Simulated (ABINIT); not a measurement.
# Band structure of NaHO

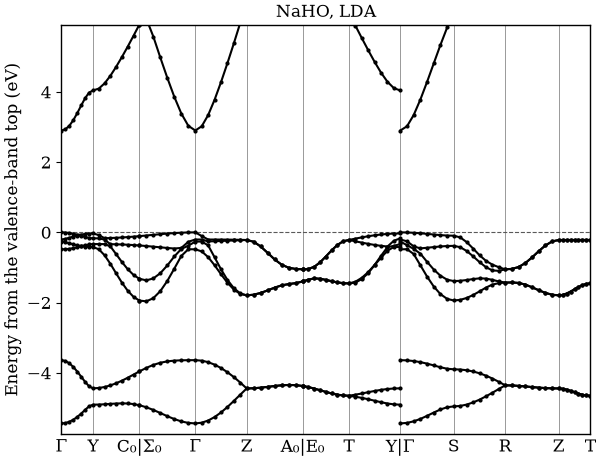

NaHO (space group Cmcm, No. 63); a = 3.369 Å, b = 10.903 Å and c = 3.353 Å. The plot shows bands taken from an LDA calculation by ABINIT (a plane-wave cutoff of 1034 eV). Dots are the computed points. Zero is the top of the valence band.

Both band edges lie at Γ on this path. The smallest gap on the path, 2.90 eV, is a vertical one to within 0.01 eV. The uppermost set of filled bands, four in number, spans 2.0 eV on these lines. A gap of 1.7 eV parts them from the next set. Gaps from LDA tend to fall short of measured ones, often by a third or more.

| point | highest filled (eV) | lowest empty (eV) | difference (eV) |
| --- | --- | --- | --- |
| Γ | 0.00 | 2.90 | 2.90 |
| Y | −0.03 | 4.04 | 4.07 |
| C₀ | −0.11 | 5.91 | 6.02 |
| Σ₀ | −0.11 | 5.91 | 6.02 |
| Z | −0.22 | 6.57 | 6.78 |
| A₀ | −1.05 | 8.36 | 9.42 |
| E₀ | −1.05 | 8.36 | 9.42 |
| T | −0.22 | 6.25 | 6.46 |
| S | −0.10 | 6.15 | 6.25 |

Some of these levels lie outside the frame of the plot.

Measured cost of this study's runs, whether or not they are used above (ABINIT, LDA, NaHO, 6 atoms, cutoff 38 Ha), all on 8 MPI ranks of AMD EPYC 9R45 (Zen 5), shared host:

| run | k-mesh | wall time |
| --- | --- | --- |
| SCF | 6×6×6 | 20 s |
| bands | – | 11 s |

Each time is that of one step. Some steps read the files of earlier runs, which need not all be listed here.
